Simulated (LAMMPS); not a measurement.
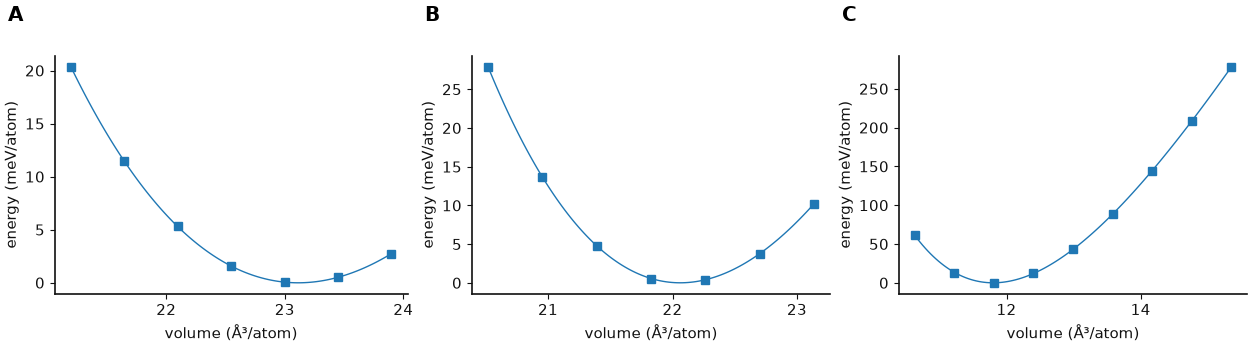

Each panel shows the energy against volume for one of these solids: Cd, Fm-3m (No. 225); Cu, Fm-3m (No. 225); Mg, P6_3/mmc (No. 194).

How it was computed, with LAMMPS 22 Jul 2025 update 4: interatomic potential or force field; energies at scaled volumes of the given cell, shape and fractions fixed unless a setting frees them, counted from the fit's minimum, third-order Birch-Murnaghan fit.

### Which panel belongs to which solid?

A is Mg (energy from 0.05 meV/atom to 20.35 meV/atom, V0 23.11 Å³/atom, B0 35 GPa); B is Cd (energy from 0.39 meV/atom to 27.93 meV/atom, V0 22.06 Å³/atom, B0 69.8 GPa); C is Cu (energy from 0 meV/atom to 279 meV/atom, V0 11.8 Å³/atom, B0 138 GPa).

For Mg, limits of the calculation: shape and atomic fractions are frozen while scaling, which makes layered, chain and framework solids too stiff.

Time and hardware: 3 timed runs behind this needed 0.09 to 0.24 s of wall time each, on one thread of various AMD EPYC and Arm Neoverse processors. Launch command of the longest: `lmp -in in.lammps -log none -nocite`. The hosts were shared with other jobs, which can slow a run.
